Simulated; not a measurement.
# Lower states of Co: further starts and searches

Plain starts of Co have been run. Do the further runs listed below go lower? Co is taken in the coordinates of a database entry, unrelaxed (space group I4/mmm, primitive cell doubled), 2 atoms in the cell. The cell is far larger than its atoms need, so the entry probably lacks atoms. Source: COD entry 4105680, which need not be the ambient phase.

Computed with an electronic-structure code (DFT PBE, PAW, plane waves, scalar-relativistic, unless a step's input says otherwise).

1 further run of the same task is left out (it didn't finish).

**1. The system as given**

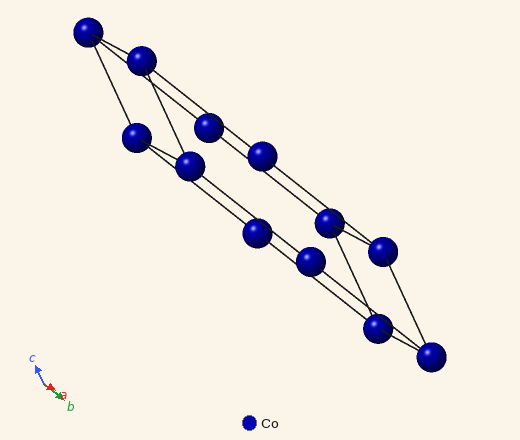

The starting structure, seen slightly off an axis (cobalt blue). Atoms on the faces are drawn again on the opposite ones.

Structure file:

```cif
data_structure
_symmetry_space_group_name_H-M 'P 1'
_symmetry_Int_Tables_number 1
_cell_length_a 9.2620
_cell_length_b 18.5241
_cell_length_c 9.2620
_cell_angle_alpha 155.163
_cell_angle_beta 155.163
_cell_angle_gamma 35.412
_cell_volume 280.04
loop_
_atom_site_label
_atom_site_type_symbol
_atom_site_fract_x
_atom_site_fract_y
_atom_site_fract_z
_atom_site_occupancy
Co1 Co 0.00000 0.00000 0.00000 1
Co2 Co 0.00000 0.50000 0.00000 1
```

Atoms are counted from 1 in the order of input.yaml (Co2 and so on).

Known so far: 6 plain starts ended in 4 states. The lowest came from “parallel moments, plain SCF [Co1 3.00, Co2 3.00 μB]”: ferromagnetic, site moments Co1 2.51, Co2 2.51 μB, total 5.14 μB per cell, no gap on the k-mesh, free energy -10243.2829 eV.

Runs to come: parallel moments, default search for lower states; opposed moments +-, default search for lower states; the moments typed in its input, symmetry off, plain SCF; the moments typed in its input, standard search for lower states.

A plain SCF has the search for lower states switched off and ends at the first converged state. The default search lets the program follow hints of a lower state (another filling of open shells, a soft direction), where it sees any. The standard and full searches may also try other magnetic orders and fillings, and need not reach the lowest state. With a search on, the program may also reshape the start on open shells. Ends within 0.2 meV/atom and 0.1 μB count as one state.

Site moments are integrals over atomic spheres and don't add up to the total.

**2. Parallel moments, default search for lower states**

input.yaml reads:

```yaml
crystal:
  lattice:
    - [-1.99181374, 1.99181374, 8.8233]
    - [3.98362747, -3.98362747, 17.6466]
    - [1.99181374, 1.99181374, -8.8233]
  atoms:
    - { symbol: Co, position: [0.0, 0.0, 0.0], spin: 3.0 }
    - { symbol: Co, position: [0.0, 0.5, 0.0], spin: 3.0 }
magnetization:
  spin_polarized: true
hamiltonian:
  xc: pbe
  pseudopotentials: { kind: paw }
basis:
  ecutwfc: 420
kpoints:
  mp_grid: { grid: [7, 4, 10] }
scf:
  occupations: { method: gaussian, width: 0.05 }
output:
  forces: true
  stress: true
  write_density: true
  write_potential: true
  elf: true
  volumetric_format: npy
```

Launch:

```sh
> dft run input.yaml --threads 2 --pin off --max-ram 5120MiB --backend cpu --events-out ev --progress --plain --runs-dir out
```

The log of the run (excerpt; [...] marks lines left out):

```text
Warning: crystal.symmetry: narrowed to the stabiliser of the k-point mesh — unitary ops 8 → 4; excluded 4 operations that carry a point of the 7×4×10 mesh (shift [0, 0, 0]) off the mesh (the run samples exactly the mesh kpoints.mp_grid names, as under crystal.symmetry.detect: false, and [...]
basis.fft_grid_basis auto: the FFT boxes are laid along the combinations [[1, 0, 0], [-2, 1, 0], [1, 0, 1]] of the cell's own vectors, 9.262, 11.267 and 3.984 Å long. The dense box has 64×80×27 points. Along the cell's own vectors, as sized, it would have 64×125×64, 3.70 times as many. [...]
Pseudopotentials: kind: paw
Pseudopotential: Co, paw, valence charge 17, recommended cutoff 420 eV (normal), Co.paw
Functional definition: PBE
[...]
Crystal: 2 atoms, lattice volume = 280.039 Å³
Basis set: ecut = 420 eV, 5483 PW (Γ), FFT grids on a1, −2a1+a2, a1+a3, exchange–correlation on 128×160×54 points (8 copies of the dense FFT grid, shifted against one another)
Bands: 24, of which v1, the nominal top of the filled ones, is band 17 counted from 1 (16 counted from 0)
Symmetry: 4 space group operations
k-points: 142 of 280
[...]
Starting moments: Σ|m| = 6 μB on 2 of 2 sites
[...]
SCF iter   1: F=—  HF=-10241.461497 eV  |F-HF|=—  |Δ(HF+E_count)|=         —  Δρ=4.10e-2 (↑6.70e-3 ↓4.10e-2)  dr2=3.64e0  dr2_m=8.50e-1  M=5.338 μB ∫|m|=5.348 μB  β_m=0.30  ethr=3.10e-3  ⟨swp⟩=6.6  Hψ=31674  notcnv=0
[...]
iteration 33: the SCF's residuals had fallen too slowly under its mixing. It goes on by minimising its free energy, and can end on another state than longer mixing would; under `scf.algorithm: density_mixing` no SCF does so, but by `scf.convergence.dm_fallback`
[...]
at 13 of the mixer's solves, the last at iteration 31, it left a direction of its history that read negative out of its fit and stepped the other way along it
WARN: The output density's exchange-correlation potential varies sharply where the density is thin. Do not read a vacuum level from v_tot or v_xc, or from such a field of the output density. On a cell that repeats whose density bears no net charge and no dipole along the vacuum's axis use [...]
a probe of this close for a lower state beside it (scf.lower_state_search) could not tell (not_told) or, of an SCF that minimised its free energy, read a value over its own. [...]
SCF converged after 45 iterations
Stability not told: the SCF's own minimisation came to no verdict on its close, and a probe of this close did not settle it; the lowest value that the minimisation read is 2.2e-2 (residual 5.7e-4): no lower mode is shown, and none is ruled out
Magnetization: 5.2186 μB (19.6093 up, 14.3907 down)
Absolute magnetization: 5.2311 μB (∫|ρ↑−ρ↓|, with the PAW one-centre terms)
Spin contamination: 0.0167 ħ² per cell (⟨S²⟩ above its minimum at these occupations)
Per-site moments (μB) at R_I (Å): [(2.550616566305913, 1.6432463334374994), (2.550616566305913, 1.6432463334374994)]
Free energy (F): -10243.334341 eV
[...]
E sigma→0 (E₀):  -10243.331615 eV
Entropy (-TS):   -0.005450 eV (-2.725 meV/atom)
Fermi energy:    -2.469493 eV
[...]
--- Forces (eV/Å), atoms counted from 1 ---
  atom   1  Co     0.00000000     0.00000000     0.00000000
  atom   2  Co     0.00000000     0.00000000     0.00000000
[...]
--- Stress (GPa, compression-positive) ---
       -1.795204       0.010241       0.000104
        0.010238      -1.794177      -0.000113
        0.000065      -0.000083      -0.001297
  P = ⅓ Tr σ = -1.1969 GPa (-11.969 kbar)
--- Band table (eV; the first three rows and the last of 284) ---
[... band rows left out ...]
[...]
```

Wall time 11 min (2 threads of Intel Xeon 6975P-C (Granite Rapids), shared host); peak memory 3.4 GiB.

The state reached is ferromagnetic, site moments Co1 2.55, Co2 2.55 μB, total 5.22 μB per cell, no gap on the k-mesh. Against step 1, the lowest until now, it is 25.7 meV/atom lower.

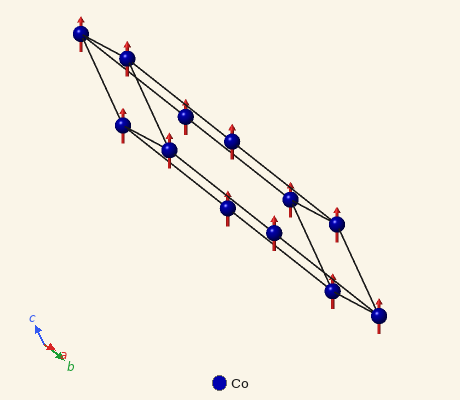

Arrows show the site moments: red and blue are opposite signs, and length grows with size. The axis is drawn upright for the eye.

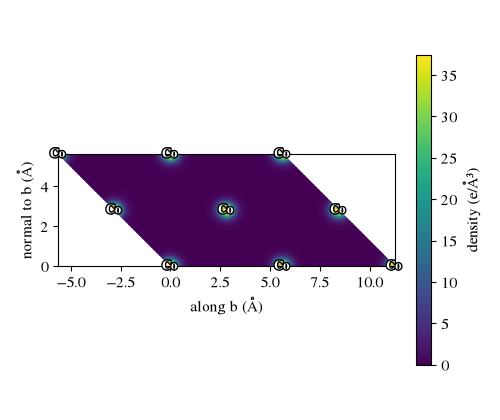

Density in a lattice plane of the grid's cell (edges 11.27 and 3.98 Å, at 0.000 of the third edge), which holds Co. Only atoms in the plane are labelled; the density scale stops at 37.41 e/Å³. It is the smooth density of the valence electrons, not physical close to the nuclei.

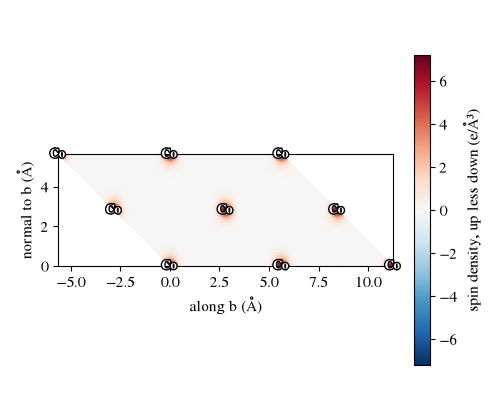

Spin density in a lattice plane of the grid's cell (edges 11.27 and 3.98 Å, at 0.000 of the third edge), which holds Co.

**3. Opposed moments +-, default search for lower states**

input.yaml: that of step 2 with these lines changed.

```diff
@@ -7,3 +7,3 @@
     - { symbol: Co, position: [0.0, 0.0, 0.0], spin: 3.0 }
-    - { symbol: Co, position: [0.0, 0.5, 0.0], spin: 3.0 }
+    - { symbol: Co, position: [0.0, 0.5, 0.0], spin: -3.0 }
 magnetization:
```

Launch:

```sh
> dft run input.yaml --threads 2 --pin off --max-ram 5120MiB --backend cpu --events-out ev --progress --plain --runs-dir out
```

The log of the run (excerpt; [...] marks lines left out):

```text
Warning: crystal.symmetry: narrowed to the stabiliser of the k-point mesh — unitary ops 4 → 2; excluded 2 operations that carry a point of the 7×4×10 mesh (shift [0, 0, 0]) off the mesh (the run samples exactly the mesh kpoints.mp_grid names, as under crystal.symmetry.detect: false, and [...]
[... 18 lines as in an earlier run ...]
Starting moments: Σ|m| = 6 μB on 2 of 2 sites
[... 2 lines as in an earlier run ...]
spin-down is spin-up translated by (0, 0.5, 0): one eigenproblem is solved per k-point and the antiferromagnetic symmetry of the starting moments is kept exactly by this SCF (crystal.symmetry.spin_inversion_symmetry: false solves both channels; [...]
SCF iter   1: F=—  HF=-10241.386585 eV  |F-HF|=—  |Δ(HF+E_count)|=         —  Δρ=3.00e-2 (↑3.00e-2 ↓3.00e-2)  dr2=3.80e0  dr2_m=9.01e-1  M=0.000 μB ∫|m|=5.288 μB  β_m=0.30  ethr=3.10e-3  ⟨swp⟩=6.4  Hψ=16187  notcnv=0
[...]
Following the negative reading down, search 1: the free energy F (with its fill's electron-count term) along its direction. At the converged state itself: F - F(close) = +1.206e-9 eV
  point 1 (+, 4.0e-4 eV away): F - F(close) = -1.921e-5 eV
[...]
WARN: The output density's exchange-correlation potential varies sharply where the density is thin. Do not read a vacuum level from v_tot or v_xc, or from such a field of the output density. On a cell that repeats whose density bears no net charge and no dipole along the vacuum's axis use [...]
SCF converged after 14 iterations
Stability not told: the SCF's own minimisation came to no verdict on its close; the lowest value that the minimisation read is 1.4e-2 (residual 2.0e-4): no lower mode is shown, and none is ruled out
Magnetization: 0.0000 μB (17.0000 up, 17.0000 down)
Absolute magnetization: 5.1031 μB (∫|ρ↑−ρ↓|, with the PAW one-centre terms)
Spin contamination: 2.4512 ħ² per cell (⟨S²⟩ above its minimum at these occupations)
Per-site moments (μB) at R_I (Å): [(2.492850687420087, 1.6432463334374994), (-2.492850687420087, 1.6432463334374994)]
Free energy (F): -10243.321336 eV
[...]
E sigma→0 (E₀):  -10243.318679 eV
Entropy (-TS):   -0.005314 eV (-2.657 meV/atom)
Fermi energy:    -2.401196 eV
[...]
--- Forces (eV/Å), atoms counted from 1 ---
  atom   1  Co     0.00000000     0.00000000     0.00000000
  atom   2  Co     0.00000000     0.00000000     0.00000000
[...]
--- Stress (GPa, compression-positive) ---
       -1.972214       0.003554      -0.000047
        0.003557      -1.735378       0.000066
        0.000134       0.000153      -0.001143
  P = ⅓ Tr σ = -1.2362 GPa (-12.362 kbar)
--- Band table (eV; the first three rows and the last of 284) ---
[... band rows left out ...]
[...]
```

Run time: 7.3 min. Hardware: 2 threads of Intel Xeon 6975P-C (Granite Rapids), shared host; peak memory 3.4 GiB.

Result: antiferromagnetic (magnetic neighbours of Co1 with a moment over 0.3 of its own that point the other way: 2 of 4 at 3.98 Å, 4 of 4 at 5.63 Å), site moments Co1 2.49, Co2 -2.49 μB, total 0.00 μB per cell, no gap on the k-mesh. It lies 6.5 meV/atom above the lowest state so far (step 2).

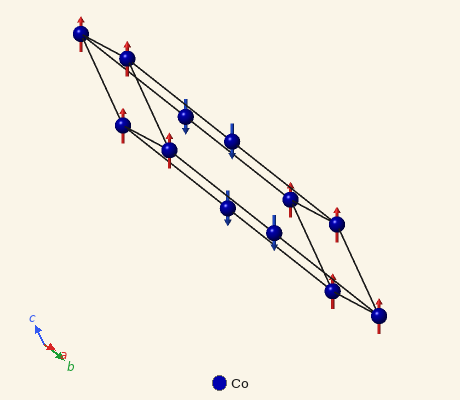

The moments of this state as arrows, longer for larger moments (red one way, blue the other). Without spin-orbit coupling their common direction is free.

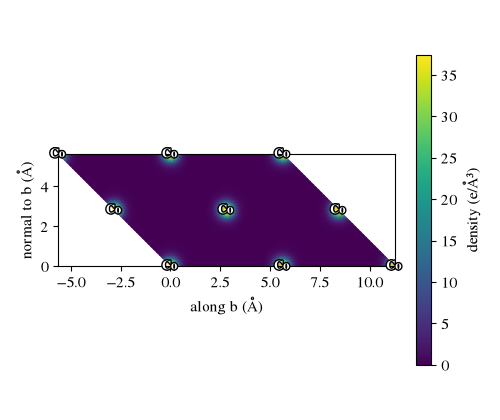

Density in a lattice plane of the grid's cell (edges 11.27 and 3.98 Å, at 0.000 of the third edge), which holds Co. Only atoms in the plane are labelled; the density scale stops at 37.38 e/Å³. It is the smooth density of the valence electrons, not physical close to the nuclei.

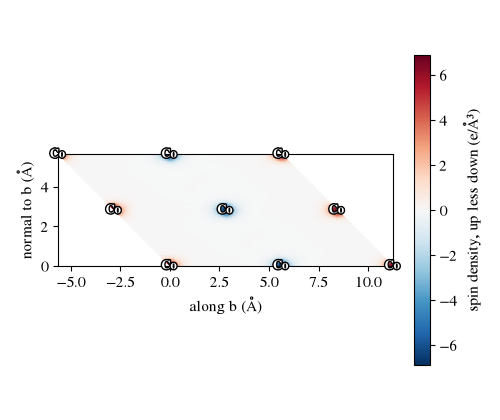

Spin density in a lattice plane of the grid's cell (edges 11.27 and 3.98 Å, at 0.000 of the third edge), which holds Co.

**4. The moments typed in its input, symmetry off, plain SCF**

input.yaml: that of step 3 with these lines changed.

```diff
@@ -7,3 +7,4 @@
     - { symbol: Co, position: [0.0, 0.0, 0.0], spin: 3.0 }
-    - { symbol: Co, position: [0.0, 0.5, 0.0], spin: -3.0 }
+    - { symbol: Co, position: [0.0, 0.5, 0.0], spin: 3.0 }
+  symmetry: { detect: false, time_reversal: true }
 magnetization:
@@ -19,2 +20,3 @@
   occupations: { method: gaussian, width: 0.05 }
+  lower_state_search: "off"
 output:
```

Launch:

```sh
> dft run input.yaml --threads 2 --pin off --max-ram 5120MiB --backend cpu --events-out ev --progress --plain --runs-dir out
```

The log of the run (excerpt; [...] marks lines left out):

```text
[... 12 lines as in an earlier run ...]
Symmetry: 1 space group operations
k-points: 142 of 280 (time reversal used)
[... 4 lines as in an earlier run ...]
Starting moments: Σ|m| = 6 μB on 2 of 2 sites
[... 2 lines as in an earlier run ...]
SCF iter   1: F=—  HF=-10245.205816 eV  |F-HF|=—  |Δ(HF+E_count)|=         —  Δρ=1.25e-1 (↑1.30e-2 ↓1.25e-1)  dr2=3.46e1  dr2_m=1.00e1  M=2.582 μB ∫|m|=2.585 μB  β_m=0.30  ethr=3.10e-3  ⟨swp⟩=6.7  Hψ=31651  notcnv=0
[...]
spin-set hold released at iteration 3 (the charge has settled, or the pull on large starting moments outlasts its swing): the magnetisation degrees of freedom join the quasi-Newton model from the next iteration; the mixer history was flushed
[...]
SCF iter  52: F=-10243.282865 eV  HF=-10243.282866 eV  |F-HF|=6.83e-8  |Δ(HF+E_count)|=   4.05e-7  Δρ=6.38e-6 (↑1.10e-6 ↓6.38e-6)  dr2=9.16e-8  dr2_m=2.07e-8  M=5.141 μB ∫|m|=5.149 μB  ethr=2.59e-10  ⟨swp⟩=8.9  Hψ=42103  notcnv=0
[...]
WARN: The output density's exchange-correlation potential varies sharply where the density is thin. Do not read a vacuum level from v_tot or v_xc, or from such a field of the output density. On a cell that repeats whose density bears no net charge and no dipole along the vacuum's axis use [...]
No search for a lower state was made along the close's negative reading: the deck asks for none (scf.lower_state_search: off) (following: asked_to_warn; scf.lower_state_search in the input reference).
SCF converged after 52 iterations
Magnetization: 5.1410 μB (19.5705 up, 14.4295 down)
Absolute magnetization: 5.1493 μB (∫|ρ↑−ρ↓|, with the PAW one-centre terms)
Spin contamination: 0.0167 ħ² per cell (⟨S²⟩ above its minimum at these occupations)
Per-site moments (μB) at R_I (Å): [(2.507327785661729, 1.6432463334375), (2.507442505058979, 1.6432463334375)]
Free energy (F): -10243.282865 eV
[...]
E sigma→0 (E₀):  -10243.278227 eV
Entropy (-TS):   -0.009277 eV (-4.638 meV/atom)
Fermi energy:    -2.484127 eV
[... 29 lines left out: energy terms, forces, stress, bands ...]
```

Wall time 2.6 min (2 threads of Intel Xeon 6975P-C (Granite Rapids), shared host); peak memory 1.6 GiB.

The run ends in the same state as step 1 (ferromagnetic); it took 52 iterations.

**5. The moments typed in its input, standard search for lower states**

input.yaml: that of step 4 with these lines changed.

```diff
@@ -8,3 +8,2 @@
     - { symbol: Co, position: [0.0, 0.5, 0.0], spin: 3.0 }
-  symmetry: { detect: false, time_reversal: true }
 magnetization:
@@ -20,3 +19,3 @@
   occupations: { method: gaussian, width: 0.05 }
-  lower_state_search: "off"
+  lower_state_search: standard
 output:
```

Launch:

```sh
> dft run input.yaml --threads 2 --pin off --max-ram 5120MiB --backend cpu --events-out ev --progress --plain --runs-dir out
```

The log of the run (excerpt; [...] marks lines left out):

```text
[... 2 lines as in an earlier run ...]
the run goes by scf.lower_state_search standard: where its kind and settings allow, a search for a lower-energy state can add stability tests and further SCF calculations, which can take several times, in some runs tens of times, as long as the SCF (see the manual's entry of the key); [...]
[... 17 lines as in an earlier run ...]
Starting moments: Σ|m| = 6 μB on 2 of 2 sites
[... 2 lines as in an earlier run ...]
SCF iter   1: F=—  HF=-10241.461497 eV  |F-HF|=—  |Δ(HF+E_count)|=         —  Δρ=4.10e-2 (↑6.70e-3 ↓4.10e-2)  dr2=3.64e0  dr2_m=8.50e-1  M=5.338 μB ∫|m|=5.348 μB  β_m=0.30  ethr=3.10e-3  ⟨swp⟩=6.6  Hψ=31674  notcnv=0
[...]
[... 1 line as in an earlier run ...]
[...]
Symmetry: 2 space group operations
[... 1 line as in an earlier run ...]
[...]
SCF iter   4: F=—  HF=-10243.333932 eV  |F-HF|=—  |Δ(HF+E_count)|=   1.36e-2  Δρ=8.41e-5 (↑3.46e-5 ↓8.41e-5)  dr2=1.20e-5  dr2_m=4.44e-6  M=5.217 μB ∫|m|=5.231 μB  ethr=2.94e-6  ⟨swp⟩=1.0  Hψ=18526  notcnv=0
[... 1 line as in an earlier run ...]
at 13 of the mixer's solves, the last at iteration 31, it left a direction of its history that read negative out of its fit and stepped the other way along it
[... 1 line as in an earlier run ...]
SCF converged after 45 iterations
[... 1 line as in an earlier run ...]
Magnetization: 5.2186 μB (19.6093 up, 14.3907 down)
Absolute magnetization: 5.2311 μB (∫|ρ↑−ρ↓|, with the PAW one-centre terms)
Spin contamination: 0.0167 ħ² per cell (⟨S²⟩ above its minimum at these occupations)
Per-site moments (μB) at R_I (Å): [(2.550616566305913, 1.6432463334374994), (2.550616566305913, 1.6432463334374994)]
Free energy (F): -10243.334341 eV
[...]
E sigma→0 (E₀):  -10243.331615 eV
Entropy (-TS):   -0.005450 eV (-2.725 meV/atom)
Fermi energy:    -2.469493 eV
[... 29 lines left out: energy terms, forces, stress, bands ...]
```

It took 11 min on 2 threads of Intel Xeon 6975P-C (Granite Rapids), shared host; peak memory 3.3 GiB.

The run ends in the same state as step 2 (ferromagnetic); it took 61 iterations.

**6. All ends together**

| step | iterations | state | moments of Co1 Co2 (μB) | total (μB) | gap (eV) | pressure (GPa) | above lowest (meV/atom) |
| --- | --- | --- | --- | --- | --- | --- | --- |
| 1 | 25 | 3 | 2.51 2.51 | 5.14 | none | -1.2 | 25.7 |
| 2 | 53 | 1 | 2.55 2.55 | 5.22 | none | -1.2 | 0.0 |
| 3 | 52 | 2 | 2.49 -2.49 | 0.00 | none | -1.2 | 6.5 |
| 4 | 52 | 3 | 2.51 2.51 | 5.14 | none | -1.2 | 25.7 |
| 5 | 61 | 1 | 2.55 2.55 | 5.22 | none | -1.2 | 0.0 |

States are numbered from the lowest. Starts by step: 2 parallel moments, default search for lower states; 3 opposed moments +-, default search for lower states; 4 the moments typed in its input, symmetry off, plain SCF; 5 the moments typed in its input, standard search for lower states. Step 1 is the best of the earlier plain starts.

The 4 runs of this session took 31 min in all, from 2.6 min to 11 min each.

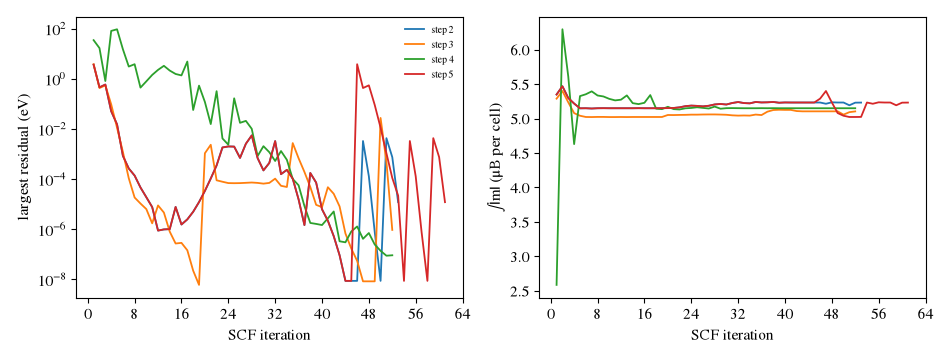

Residual and absolute moment along the iterations.

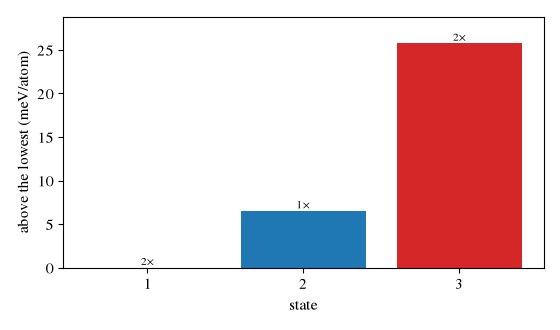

Energy of each distinct state, with the number of starts that reached it (red ferromagnetic, blue opposed moments, grey non-magnetic, green other).

**7. Summary of results**

```
         quantity                                                      value
  distinct states  3 from 5 converged runs, the best start of step 1 counted
     lowest state                                              ferromagnetic
      its moments                                      Co1 2.55, Co2 2.55 μB
     total moment                                           5.22 μB per cell
gap on the k-mesh                                                       none
         pressure                                                   -1.2 GPa
    largest force                                                 0.000 eV/Å
       next state                     antiferromagnetic, 6.5 meV/atom higher
    highest state                        ferromagnetic, 25.7 meV/atom higher
```

What this shows: The new runs go 25.7 meV/atom below the best plain start. Distinct end states: 3, from 5 converged runs. The best antiferromagnetic state lies 6.5 meV/atom above the best ferromagnetic one. The same kind of order also converges up to 25.7 meV/atom too high, so convergence alone doesn't show that a state is the lowest. These are lowest states among those tried, not proven ground states. State 3 reads as a saddle point, which a small push may leave. The mesh has less symmetry than the lattice, which lowers the symmetry of the run.
